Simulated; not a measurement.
# SiC (F-43m): the host for defect calculations

Before any defect goes in: SiC (F-43m) at rest, and how it screens a charge.

Program: an electronic-structure code. Level of theory: plane-wave PAW DFT, r2SCAN; relaxation of the host's cell and atoms, in the first sound run; inputs show where later runs differ. Results are calculated unless marked as measured.

The experiments to compare with:

“On melting of silicon carbide under pressure” (2012, arxiv:1210.3244) quotes from earlier work for SiC, 3C polytype (zincblende) (single crystals from silicon oxide and carbon black reaction at 2800 K, annealed in air): lattice constant a (a of cubic 3C-SiC starting crystals) 4.357 Å [Starting-material characterisation; no method, uncertainty or temperature given].

For SiC, cubic 3C zincblende (literature value), “Insight into the structural, elastic and electronic properties of a new orthorhombic 6O-SiC polytype” (2020, pmc:7200658) quotes earlier work: band gap (indirect gap) 2.4 eV [literature value; measurement temperature and method not stated].

### Step 1. Set-up

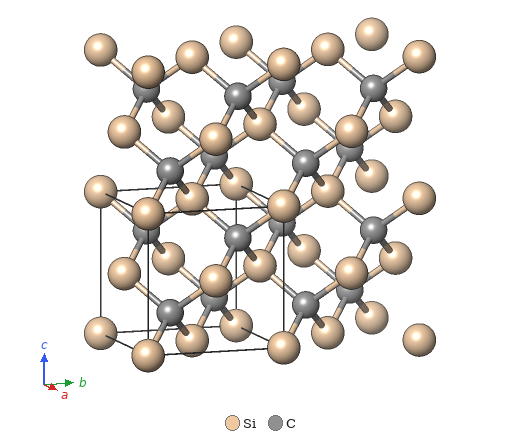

Start, viewed slightly off an axis; silicon light orange, carbon grey. 1×2×2 cells are drawn. This picture shows the conventional cell, with its axes. Bonds to atoms that aren't drawn are left out. Some periodic images of atoms are drawn too.

### Step 2. Host cell relaxation

Cell and atoms are relaxed together, until forces and stress fall under their thresholds.

File cell/input.yaml:

```yaml
crystal:
  lattice:
    - [0.0, 2.1784266, 2.1784266]
    - [2.1784266, 0.0, 2.1784266]
    - [2.1784266, 2.1784266, 0.0]
  atoms:
    - { symbol: Si, position: [0.0, 0.0, 0.0] }
    - { symbol: C, position: [0.25, 0.25, 0.25] }
basis:
  ecutwfc: 500
  xc_grid: 2
hamiltonian:
  xc: r2scan
kpoints:
  mp_grid: { grid: [11, 11, 11] }
scf:
  occupations: { method: fixed }
  max_iter: 100
relax:
  f_tol: 0.005
  max_steps: 60
  cell: {}
output:
  forces: true
  stress: true
checkpoint:
  write: "../cell.run"
  compress: false
  write_wavefunctions: false
  write_every: 100000
```

Launch:

```console
dft run input.yaml --threads 12 --pin off --max-ram 56524MiB --backend cuda --events-out ev --progress --plain --runs-dir out --max-vram 78GiB
```

Numbers of over 12 decimals in the logs are rounded to 6 here.

The program printed:

```text
Engine: dft, aarch64-unknown-linux-gnu
[...]
Pseudopotential: Si, paw, valence charge 4, recommended cutoff 500 eV (meta_gga), Si.paw
Pseudopotential: C, paw, valence charge 4, recommended cutoff 500 eV (meta_gga), C.paw
Functional definition: r2SCAN
[...]
Crystal: 2 atoms, lattice volume = 20.676 Å³
Basis set: ecut = 500 eV, 531 PW (Γ), exchange–correlation on 48×48×48 points (8 copies of the dense FFT grid, shifted against one another)
Bands: 8, of which v1, the nominal top of the filled ones, is band 4 counted from 1 (3 counted from 0)
[...]
Space group: F-43m (ITA 216), of the structure as read, at distance tolerance 2.7e-5 Å
k-points: 56 of 1331 (time reversal used)
[...]
Functional: x = r2scan, c = r2scan; τ floored in thin density (d = 2e-4 eV/Å³)
[...]
SCF 3 converged in 4 iterations: F = -891.333977 eV  dr2 = 9.63e-12
relax step   3: F+E_penalty+E_count = -891.33397673 eV  Δ(F+E_penalty+E_count) = +1.905e-6 eV  max|allowed force component| = 1.342e-16 eV/Å  Δτ_max = 0.0000 Å  P = -0.039 GPa  Ω = 20.671 Å³  stress o [...]
basis re-selected at this cell: Δ(F+E_penalty+E_count) = +1.905e-6 eV, ΔP = -0.000 GPa vs the last step (what re-selecting the basis moved, of the pressure what is left beyond the Pulay correction tha [...]
SCF converged after 4 iterations
Free energy (F): -891.333977 eV
[...]
Fermi energy:    9.373655 eV
--- Per-component energies (eV) ---
[...]
--- Forces (eV/Å), atoms counted from 1 ---
[...]
--- Stress (GPa, compression-positive) ---
       -0.038682      -0.000000       0.000000
        0.000000      -0.038682       0.000000
        0.000000       0.000000      -0.038682
  P = ⅓ Tr σ = -0.0387 GPa (-0.387 kbar)
--- Band table (eV; the first three rows and the last of 56) ---
[...]
--- Relaxed structure (2 steps of the walk, 2 accepted, 1 SCFs on fresh bases) ---
[...]
```

Wall time 1.4 s (1 × NVIDIA GB200 with 12 threads of Arm Neoverse V2, shared host); peak memory 1.1 GiB.

Little changed from the start: no atom moved by 0.005 Å and no cell edge by 0.1 %.

This step gave:

```yaml
pressure: -0.03868 GPa
```

### Step 3. Dielectric tensors of the host

The response to a uniform electric field gives the electronic dielectric tensor.

This step: plane-wave PAW DFPT, PBEsol; dielectric tensors, Born charges and zone-centre modes of the host.

File eps/input.yaml:

```yaml
crystal:
  lattice:
    - [0.0, 2.1782807474, 2.1782807474]
    - [2.1782807474, 0.0, 2.1782807474]
    - [2.1782807474, 2.1782807474, 0.0]
  atoms:
    - { symbol: Si, position: [0.0, 0.0, 0.0] }
    - { symbol: C, position: [0.25, 0.25, 0.25] }
basis:
  ecutwfc: 420
hamiltonian:
  xc: pbesol
kpoints:
  mp_grid: { grid: [9, 9, 9] }
scf:
  occupations: { method: fixed }
  max_iter: 100
phonons:
  method: dfpt
  dielectric: true
  rigid_motions: translations
```

The program printed:

```text
[...]
Crystal: 2 atoms, lattice volume = 20.671 Å³
Basis set: ecut = 420 eV, 411 PW (Γ), exchange–correlation on 48×48×48 points (8 copies of the dense FFT grid, shifted against one another)
Bands: 8, of which v1, the nominal top of the filled ones, is band 4 counted from 1 (3 counted from 0)
[...]
k-points: 125 of 729 (irreducible under 4 space group operations, time reversal used)
[...]
SCF iter   1: F=—  HF=-868.710541 eV  |F-HF|=—  |Δ(HF+E_count)|=         —  Δρ=8.13e-3  dr2=1.65e-2  ethr=1.77e-3  ⟨swp⟩=4.4  Hψ=7089  notcnv=0  defer=211
[...]
k-points: 110 of 1000 (irreducible under 6 space group operations, time reversal used)
[...]
SCF iter   3: F=—  HF=-868.707485 eV  |F-HF|=—  |Δ(HF+E_count)|=   1.07e-6  Δρ=2.47e-5  dr2=1.29e-7  ethr=1.22e-8
SCF iter   4: F=-868.707485 eV  HF=-868.707485 eV  |F-HF|=1.34e-10  |Δ(HF+E_count)|=   3.87e-8  Δρ=3.02e-6  dr2=5.97e-10  ethr=1.61e-9
SCF 1 converged in 4 iterations: F = -868.707485 eV  dr2 = 5.97e-10
[...]
WARN: field response: ε∞ stands inside a basis, on 10×10×10 points; the force constants stand on the 9×9×9 k-mesh, whose period is 13.91 times the interband length at k = (0.0000, 0.4444, 0.4444), dir [...]
SCF converged after 7 iterations
Free energy (F): -868.705737 eV
[...]
Fermi energy:    9.431065 eV
[...]
--- Band table (eV; the first three rows and the last of 125) ---
[...]
--- Phonons (Γ-DFPT): 2 representative perturbations + reference, on 125 of 729 k-points (Σ response iterations 10) ---
  k mesh reduced under 4 symmetry operations, with k and −k counted as one. Each operation leaves every solved perturbation unchanged. A smaller set is not considered because the run solves the response to a homogeneous field
  ASR residual: 1.479e-6 → 0.000e0 eV/Å²; symmetrization residual: 1.128e-7 eV/Å²
  ASR residual per site (eV/Å²): 1.48e-6 1.32e-6
  Γ frequencies (cm⁻¹): 0.00 0.00 0.00 786.72 786.72 786.72
  ε∞ (high-frequency dielectric tensor):
        7.056232     0.000000    -0.000000
        0.000000     7.056232     0.000000
       -0.000000     0.000000     7.056232
  ε⁰ (static dielectric tensor: ions relaxed, cell fixed):
       10.435361    -0.000000    -0.000000
       -0.000000    10.435361     0.000000
       -0.000000     0.000000    10.435361
  ε⁰ − ε∞ (ionic part):
        3.379130    -0.000000     0.000000
       -0.000000     3.379130     0.000000
        0.000000     0.000000     3.379130
  softest optical mode at Γ: 786.72 cm⁻¹; the repairs (sum rule, projections) moved no ω² at Γ by more than (0.21 cm⁻¹)²
  Born effective charges Z* (e; rows j = field, columns β = displacement):
    site 0:
         2.71878   -0.00000    0.00000
        -0.00000    2.71878    0.00000
        -0.00000    0.00000    2.71878
    site 1:
        -2.71878    0.00000   -0.00000
         0.00000   -2.71878   -0.00000
         0.00000   -0.00000   -2.71878
  Z* charge neutrality: 9.787e-4 e pre-enforcement
  solved inside a basis spanned on kpoints, on 10×10×10 k-points, its susceptibility summed on 14×14×14: ε∞ is read to err by 2.0e-2, Z* by 9.6e-3 e (field_mesh: kpoints solves on kpoints); Z* is corrected for what the basis lacks
  optical modes at Γ without the LO–TO term, one row a degenerate level:
      ω (cm⁻¹)  modes    IR ((D/Å)²/amu)
        786.72      3            60.8107
  optical modes at Γ + LO–TO along q̂ = [1.0000, 0.0000, 0.0000]:
      ω (cm⁻¹)  modes    IR ((D/Å)²/amu)
        786.72      2            40.5405
        956.73      1            20.2702
  optical modes at Γ + LO–TO along q̂ = [0.0000, 1.0000, 0.0000]:
      ω (cm⁻¹)  modes    IR ((D/Å)²/amu)
        786.72      2            40.5405
        956.73      1            20.2702
  optical modes at Γ + LO–TO along q̂ = [0.0000, 0.0000, 1.0000]:
      ω (cm⁻¹)  modes    IR ((D/Å)²/amu)
        786.72      2            40.5405
        956.73      1            20.2702
[...]
```

Run time: 5.3 s. Hardware: 1 × NVIDIA GB200 with 12 threads; peak memory 1.4 GiB.

Electronic dielectric tensor:

```
7.06 0.00 0.00
0.00 7.06 0.00
0.00 0.00 7.06
```

Static dielectric tensor:

```
10.44  0.00  0.00
 0.00 10.44  0.00
 0.00  0.00 10.44
```

The electronic dielectric tensor is isotropic, 7.06. The static dielectric tensor is isotropic, 10.44.

### Step 4. Primitive cell on a dense mesh

A dense mesh gives the host's converged energy, against which the supercell's sampling is tested.

This step: plane-wave PAW DFT, r2SCAN; single point of the host's primitive cell on a dense mesh.

File dense/input.yaml:

```yaml
crystal:
  lattice:
    - [0.0, 2.1782807474, 2.1782807474]
    - [2.1782807474, 0.0, 2.1782807474]
    - [2.1782807474, 2.1782807474, 0.0]
  atoms:
    - { symbol: Si, position: [0.0, 0.0, 0.0] }
    - { symbol: C, position: [0.25, 0.25, 0.25] }
basis:
  ecutwfc: 500
  xc_grid: 2
hamiltonian:
  xc: r2scan
kpoints:
  mp_grid: { grid: [11, 11, 11] }
scf:
  occupations: { method: fermi_dirac, width: 0.01 }
  max_iter: 80
```

The program printed:

```text
[...]
Crystal: 2 atoms, lattice volume = 20.671 Å³
Basis set: ecut = 500 eV, 531 PW (Γ), exchange–correlation on 48×48×48 points (8 copies of the dense FFT grid, shifted against one another)
Bands: 8, of which v1, the nominal top of the filled ones, is band 4 counted from 1 (3 counted from 0)
[...]
k-points: 56 of 1331 (time reversal used)
[...]
SCF iter   2: F=—  HF=-891.334019 eV  |F-HF|=—  |Δ(HF+E_count)|=   4.43e-2  Δρ=3.99e-3  dr2=1.77e-3  dr2_τ=3.48e-5  ethr=5.99e-5  ⟨swp⟩=2.4  Hψ=1372  notcnv=0
[...]
SCF iter   6: F=—  HF=-891.333977 eV  |F-HF|=—  |Δ(HF+E_count)|=   4.22e-8  Δρ=2.45e-5  dr2=1.06e-7  dr2_τ=7.30e-10  ethr=7.16e-9  ⟨swp⟩=2.0  Hψ=634  notcnv=0
SCF iter   7: F=-891.333977 eV  HF=-891.333977 eV  |F-HF|=8.64e-10  |Δ(HF+E_count)|=   3.48e-9  Δρ=4.86e-6  dr2=4.19e-9  dr2_τ=3.18e-11  ethr=1.25e-9  ⟨swp⟩=2.0  Hψ=896  notcnv=0
SCF 1 converged in 7 iterations: F = -891.333977 eV  dr2 = 4.19e-9
[...]
SCF converged after 7 iterations
Free energy (F): -891.333977 eV
[...]
Fermi energy:    10.278048 eV
[...]
```

Wall time 1.1 s (1 × NVIDIA GB200 with 12 threads); peak memory 0.98 GiB.

### Step 5. Self-consistent run

This step: plane-wave PAW DFT, r2SCAN; single point of the defect-free supercell, a test of its k-points.

System of this step: SiC (F-43m). The cell holds 216 atoms: 108 Si and 108 C. Its edges and angles: a = 13.070 Å, b = 13.070 Å, c = 13.070 Å, α = 90.0°, β = 90.0°, γ = 90.0°.

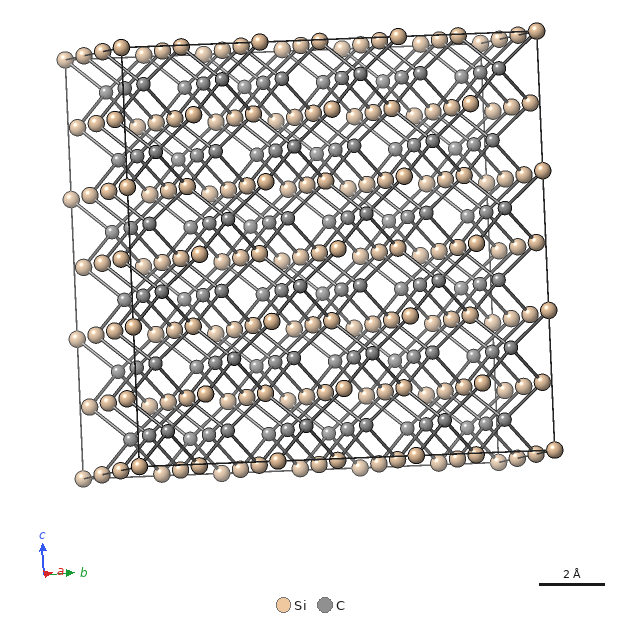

The cell of this step (silicon light orange, carbon grey). Bonds to atoms that aren't drawn are left out. Some periodic images of atoms are drawn too.

File pristine.sampling/input.yaml:

```yaml
crystal:
  lattice:
    - [13.0696844844, 0.0, 0.0]
    - [0.0, 0.0, -13.0696844844]
    - [0.0, 13.0696844844, 0.0]
  atoms:
    - { symbol: Si, position: [0.0, 0.0, 0.0] }
    - { symbol: Si, position: [0.0, 0.1666666667, 0.1666666667] }
    - { symbol: Si, position: [0.1666666667, 0.0, 0.1666666667] }
    - { symbol: Si, position: [0.1666666667, 0.1666666667, 0.0] }
    - { symbol: C, position: [0.0833333333, 0.0833333333, 0.25] }
    - { symbol: C, position: [0.0833333333, 0.25, 0.0833333333] }
    - { symbol: C, position: [0.25, 0.0833333333, 0.0833333333] }
    - { symbol: C, position: [0.25, 0.25, 0.25] }
    - { symbol: Si, position: [0.0, 0.0, 0.3333333333] }
    - { symbol: Si, position: [0.0, 0.1666666667, 0.5] }
    - { symbol: Si, position: [0.1666666667, 0.0, 0.5] }
    - { symbol: Si, position: [0.1666666667, 0.1666666667, 0.3333333333] }
    - { symbol: C, position: [0.0833333333, 0.0833333333, 0.5833333333] }
    - { symbol: C, position: [0.0833333333, 0.25, 0.4166666667] }
    - { symbol: C, position: [0.25, 0.0833333333, 0.4166666667] }
    - { symbol: C, position: [0.25, 0.25, 0.5833333333] }
    - { symbol: Si, position: [0.0, 0.0, 0.6666666667] }
    - { symbol: Si, position: [0.0, 0.1666666667, 0.8333333333] }
    - { symbol: Si, position: [0.1666666667, 0.0, 0.8333333333] }
    - { symbol: Si, position: [0.1666666667, 0.1666666667, 0.6666666667] }
    - { symbol: C, position: [0.0833333333, 0.0833333333, 0.9166666667] }
    - { symbol: C, position: [0.0833333333, 0.25, 0.75] }
    - { symbol: C, position: [0.25, 0.0833333333, 0.75] }
    - { symbol: C, position: [0.25, 0.25, 0.9166666667] }
    - { symbol: Si, position: [0.0, 0.3333333333, 0.0] }
    - { symbol: Si, position: [0.0, 0.5, 0.1666666667] }
    - { symbol: Si, position: [0.1666666667, 0.3333333333, 0.1666666667] }
    - { symbol: Si, position: [0.1666666667, 0.5, 0.0] }
    - { symbol: C, position: [0.0833333333, 0.4166666667, 0.25] }
    - { symbol: C, position: [0.0833333333, 0.5833333333, 0.0833333333] }
[... 180 atom lines left out ...]
    - { symbol: Si, position: [0.8333333333, 0.6666666667, 0.8333333333] }
    - { symbol: Si, position: [0.8333333333, 0.8333333333, 0.6666666667] }
    - { symbol: C, position: [0.75, 0.75, 0.9166666667] }
    - { symbol: C, position: [0.75, 0.9166666667, 0.75] }
    - { symbol: C, position: [0.9166666667, 0.75, 0.75] }
    - { symbol: C, position: [0.9166666667, 0.9166666667, 0.9166666667] }
basis:
  ecutwfc: 500
  xc_grid: 2
hamiltonian:
  xc: r2scan
kpoints:
  mp_grid: { grid: [1, 1, 1] }
scf:
  occupations: { method: fermi_dirac, width: 0.01 }
  max_iter: 80
```

The program printed:

```text
[...]
Crystal: 216 atoms, lattice volume = 2232.520 Å³
Basis set: ecut = 500 eV, 56619 PW (Γ), exchange–correlation on 192×192×192 points (8 copies of the dense FFT grid, shifted against one another)
Bands: 648, of which v1, the nominal top of the filled ones, is band 432 counted from 1 (431 counted from 0)
[...]
k-points: 1
[...]
SCF iter   2: F=—  HF=-96262.950764 eV  |F-HF|=—  |Δ(HF+E_count)|=    4.87e0  Δρ=4.66e-3  dr2=3.33e-1  dr2_τ=4.46e-3  ethr=7.14e-5  ⟨swp⟩=3.0  Hψ=1196  notcnv=0  defer=207
[...]
automatic band count: iteration 3 solves 500 bands in place of 648: the levels show a gap, and the empty bands left out lie too high to hold charge; the band table lists the bands solved (type scf.n_e [...]
[...]
SCF iter   6: F=—  HF=-96262.919783 eV  |F-HF|=—  |Δ(HF+E_count)|=   3.82e-5  Δρ=1.39e-5  dr2=2.90e-6  dr2_τ=5.66e-8  ethr=7.39e-9  ⟨swp⟩=2.0  Hψ=762  notcnv=0  defer=59
SCF iter   7: F=-96262.919785 eV  HF=-96262.919785 eV  |F-HF|=1.46e-8  |Δ(HF+E_count)|=   1.71e-6  Δρ=1.46e-6  dr2=3.52e-8  dr2_τ=6.14e-10  ethr=1.16e-10  ⟨swp⟩=3.0  Hψ=1000  notcnv=0
SCF 1 converged in 7 iterations: F = -96262.919785 eV  dr2 = 3.52e-8
[...]
SCF converged after 7 iterations
Free energy (F): -96262.919785 eV
[...]
Fermi energy:    10.234667 eV
[...]
```

Wall time 2 s (1 × NVIDIA GB200 with 12 threads); peak memory 1.4 GiB; 3.7 s of CPU time.

Numbers from this step:

```
energy over dense mesh : 0.005323 eV/atom
```

### Step 6. Summary of results

| Item | Value |
| --- | --- |
| primitive cell vectors, lengths | 3.081, 3.081, 3.081 Å |
| electronic dielectric constant | 7.06 |
| static dielectric constant | 10.44 |
| gap on the k-mesh of the response run (PBEsol) | 1.39 eV |
| energy an atom at the zone centre alone less that on the dense mesh | 0.005 eV |

What this shows: The k-mesh can miss the band edges, so this gap is an upper bound at this level. All at zero temperature.

Comparison with the measured values:

| quantity | measured | r2SCAN |
| --- | --- | --- |
| lattice constant a (Å) | 4.357 | 4.357 (-0.0 %) |
| band gap (gap on the k-mesh) (eV) | 2.4 | 1.82 (-0.58 eV) |

Measured values from arxiv:1210.3244 (2012) and pmc:7200658 (2020).

How well it matches: The lattice constant a matches within 0.05 %: good agreement. The band gap is off by -0.58 eV. Local and semilocal functionals usually give gaps below the measured ones. The computed gap is read on a k-mesh, which can miss the band edges. Zero-point and thermal motion shift the measured gap. The grades are ours: good and fair within 0.7 and 1.5 % for the lattice constant a. For lattice constants the calculation has a static lattice, without zero-point motion or thermal expansion.

[Logs are printed without paths, hosts, clocks, repeated set-up lines and the standing remarks that a program may print on its own settings, such as how far it seeks lower states.]

[Hosts, paths, dates, database ids (printed as entryN), source tags and the programs' standing remarks are cut or masked in the printed files.]

[Runs of the host that timed out are not shown.]

[For some hosts the program warned that the k-mesh of the response run may be too coarse for force constants and the static dielectric constant; such warnings are not always shown.]
